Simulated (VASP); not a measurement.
# TbCo₃B₂: which moments are parallel?

TbCo₃B₂, hexagonal, space group P6/mmm (No. 191). Collinear spins, PBEsol in VASP. Arrows show the moments; their direction in space is only a way to draw them. Other atoms are drawn small. Thin lines mark a cell that repeats in the calculation.

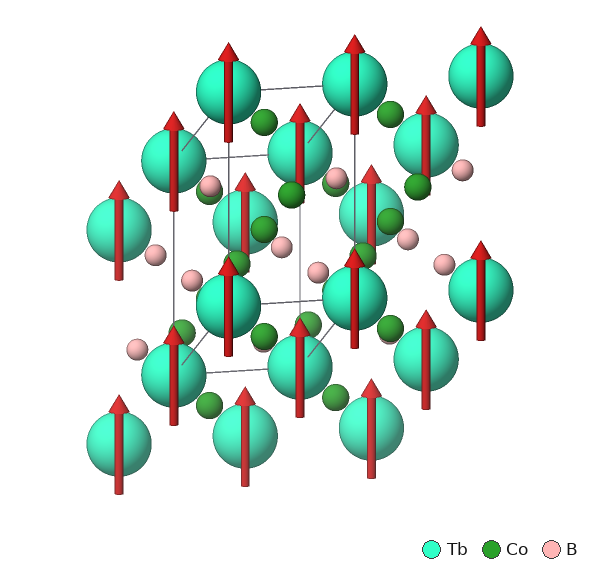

The Tb atoms carry 5.87 μB each, as VASP attributes them to the atoms. Weaker moments, up to 0.14 μB on Co, have no arrow. The cell that ran holds one such atom, so the moments of all Tb atoms are parallel by construction. One run doesn't tell whether another order has a lower energy.

Cost of the run (VASP, SCF, PBEsol, spin-polarised, TbCo3B2, 6 atoms, k-mesh 4×4×6, cutoff 410 eV): 54 s of wall time on 2 MPI ranks of Intel Xeon 6975P-C (Granite Rapids), shared host.
